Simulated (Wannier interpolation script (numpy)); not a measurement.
# Anomalous Hall conductivity of Fe by two programs

Fe in the cubic space group Im3̄m; a = 2.840 Å. The same cell went through two programs with PBEsol and spin–orbit coupling: the unnamed code with norm-conserving potentials and a cutoff of 980 eV, Quantum ESPRESSO with norm-conserving potentials and 1048 eV. Both sets of Wannier functions (7 × 7 × 7 k-points) were summed by one script, so the plot compares the states and their Wannier functions, not the sum. Counted along the magnetisation, which points along a cube edge, with Fermi occupations at 300 K.

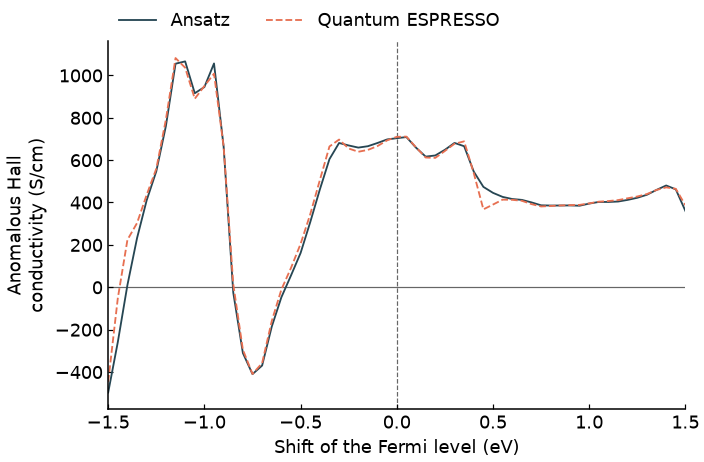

At the Fermi level the anomalous Hall conductivity is 704 with the unnamed code and 710 S/cm with Quantum ESPRESSO. Over the range shown the curves lie at most 213 S/cm apart, at −1.40 eV, or 20 % of the largest value. What impurities add to the effect isn't part of this sum.

Unless a measurement is named, the values are calculated.

Measured cost of this study's runs, whether or not they are used above (PBEsol, spin-orbit, Fe, 1 atom), on shared hosts:

| program | run | k-mesh | cutoff | hardware | wall time |
| --- | --- | --- | --- | --- | --- |
| Wannier interpolation script | sums over meshes up to 154×154×154 | 7×7×7 | 980 eV | 4 threads of Arm Neoverse N1 | 3.1 min |
| Quantum ESPRESSO's pw.x | SCF | 10×10×10 | 1047.6 eV | 4 MPI ranks of Arm Neoverse N1 | 40 s |
| Quantum ESPRESSO's pw.x | states at fixed density | 7×7×7 | 1047.6 eV | 4 MPI ranks of Arm Neoverse N1 | 2 min |
| Wannier interpolation script | sums over meshes up to 154×154×154 | 7×7×7 | 1047.6 eV | 4 threads of Arm Neoverse N1 | 2.9 min |

Each time is that of one step. Some steps read the files of earlier runs, which need not all be listed here.
